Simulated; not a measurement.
GaHCl₂: single-point calculation

System: GaHCl₂.
Method: RHF-CCSD(T), frozen core/def2-TZVPP.

The geometry comes from this level: PBE0-D4/def2-TZVP.

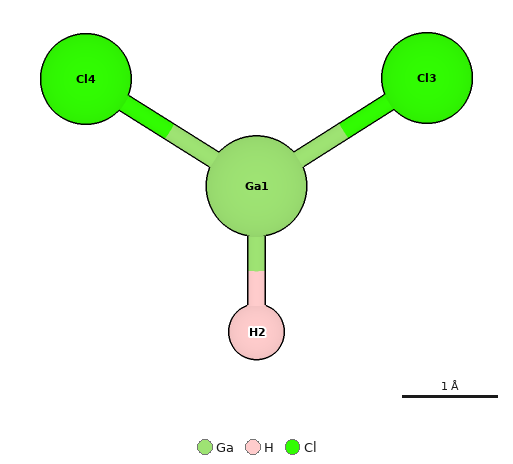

**Figure 1.** The input geometry (ball-and-stick view, seen on its broad side; atoms are numbered from 1 in the order of the input). Sticks mark near contacts. Bond lengths as drawn: Cl–Ga 2.13 Å and Ga–H 1.54 Å.

## The input
```yaml
crystal:
  periodic: [false, false, false]
  atoms:
    - {symbol: Ga, position_ang: [-0.368025, -0.110531, -0.949422]}
    - {symbol: H, position_ang: [0.582998, 1.085545, -1.176934]}
    - {symbol: Cl, position_ang: [0.266396, -2.129983, -1.167174]}
    - {symbol: Cl, position_ang: [-2.406938, 0.142441, -0.395405]}
basis:
  gaussian: {orbitals: def2-TZVPP}
correlation: {method: ccsd_t}
```

Launched with:
```bash
dft run in.yaml --threads 8 --pin off --events-out ev --progress --plain --max-ram 19148MiB
```

## What the program printed
```
Functional definition: HF
  name "HF"
  cite "Fock, Z. Phys. 61, 126 (1930) doi:10.1007/BF01340294"
  parent pbe
  exchange = exact_x
  correlation = 0
896 factors; integrals over basis functions are off by at most 1.0e-3 eV
mean field evaluation 1: about -77359.9890 eV, gradient 1.9e1 eV
mean field evaluation 2: about -77360.0682 eV, gradient 1.9e1 eV
mean field evaluation 4: about -77361.2595 eV, gradient 2.4e0 eV
mean field evaluation 8: about -77361.2802 eV, gradient 2.1e-1 eV
mean field evaluation 16: about -77360.9355 eV, gradient 1.2e1 eV
mean field -77361.28034188 eV, -2842.9746152048 hartree, gradient 2.8e-6 eV, S^2 0.000000; 0 other end points of the search recorded, 0 dependent functions left out
19 core orbitals not correlated: weight in the atoms' cores, before any rotation towards them, 1.000 or more for the frozen orbitals, at most 0.000 for the correlated occupied ones
reference -77361.28034188 eV, -2842.9746152048 hartree; 14, 14 occupied and 113, 113 virtual orbitals, 896 factors
second order -16.18954365 eV of doubles, -0.00000000 eV of singles
cycle   1  -16.48413714 eV  change   -2.9e-1 eV  update   9.2e-2
cycle   2  -16.94323373 eV  change   -4.6e-1 eV  update   2.6e-2
cycle   3  -17.01468318 eV  change   -7.1e-2 eV  update   1.3e-2
cycle   4  -17.00532179 eV  change    9.4e-3 eV  update   3.0e-3
cycle   5  -17.00395977 eV  change    1.4e-3 eV  update   1.0e-3
cycle   6  -17.00401810 eV  change   -5.8e-5 eV  update   3.1e-4
cycle   7  -17.00395527 eV  change    6.3e-5 eV  update   9.9e-5
cycle   8  -17.00398169 eV  change   -2.6e-5 eV  update   3.3e-5
perturbative correction -0.71850233 eV, -0.0264044734 hartree
Total energy: -77379.00282590 eV, -2843.6259044798 hartree
```

## Key numbers

```json
{"quantity": "outcome", "value": "converged"}
{"quantity": "total energy", "value": "−77379.0028 eV"}
{"quantity": "mean-field energy", "value": "−77361.2803 eV"}
{"quantity": "CCSD correlation", "value": "−17.0040 eV"}
{"quantity": "(T) correction", "value": "−0.7185 eV"}
{"quantity": "T1 diagnostic", "value": "0.011"}
{"quantity": "SCF solution under orbital rotations", "value": "stable"}
{"quantity": "hardware", "value": "8 threads of Intel Xeon, 31 GiB of memory available, shared host"}
{"quantity": "wall time", "value": "2.1 s (CPU time 14 s)"}
{"quantity": "peak memory", "value": "0.65 GiB"}
```
